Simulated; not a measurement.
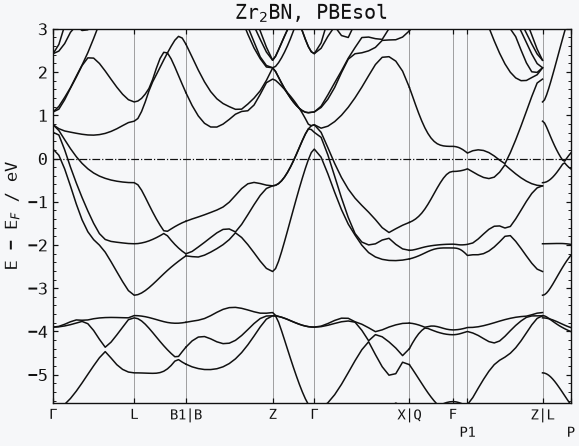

Band structure. Energies are counted from the Fermi level.

Q: What lattice type does the k path imply?

A: A rhombohedral lattice: the path Γ–L–B1|B–Z–Γ–X|Q–F–P1–Z|L–P runs through the special points of its Brillouin zone.

System: Zr$_{2}$BN, space group R-3m, 4 atoms in the primitive cell.

```cif
data_structure
_symmetry_space_group_name_H-M 'P 1'
_symmetry_Int_Tables_number 1
_cell_length_a 5.8609
_cell_length_b 5.8609
_cell_length_c 5.8609
_cell_angle_alpha 33.065
_cell_angle_beta 33.065
_cell_angle_gamma 33.065
_cell_volume 53.34
loop_
_atom_site_label
_atom_site_type_symbol
_atom_site_fract_x
_atom_site_fract_y
_atom_site_fract_z
_atom_site_occupancy
Zr1 Zr 0.74754 0.74754 0.74754 1
Zr2 Zr 0.25246 0.25246 0.25246 1
N1 N 0.00000 0.00000 0.00000 1
B1 B 0.50000 0.50000 0.50000 1
```

Method: PBEsol, built-in PAW, no spin polarisation, no spin-orbit coupling, 9×9×9 k mesh, 420 eV cutoff, Fermi-Dirac smearing of 0.05 eV.

Q: Does this material conduct, going by its bands?

A: A metal: bands cross the Fermi level along this path.

The PAW data sets were made with another functional. The cell is at −5 GPa in this functional. The cell comes from a database of computed structures, and whether it is the stable form of this composition wasn't checked. Bands are joined in order of energy, so crossings between the computed points show as kinks or gaps. In reduced coordinates of the cell that was run, L is (0.5, 0, 0), B1 is (0.5, 0.187, −0.187), B is (0.813, 0.5, 0.187), Z is (0.5, 0.5, 0.5), X is (0.343, 0, −0.343), Q is (0.657, 0.343, 0), F is (0.5, 0.5, 0), P1 is (0.657, 0.657, 0.187) and P is (0.813, 0.343, 0.343).

Run time: a run of the PBEsol band structure behind this (4 atoms in its input) took 9.2 s of wall time on one thread of Intel Xeon at 2.3 GHz, with a peak memory of 0.43 GiB. The command was `dft run input.yaml --threads 1 --pin off --max-ram 3584MiB --backend cpu --events-out ev --progress --plain --runs-dir out`. The host was shared with other jobs. The program was a development build.
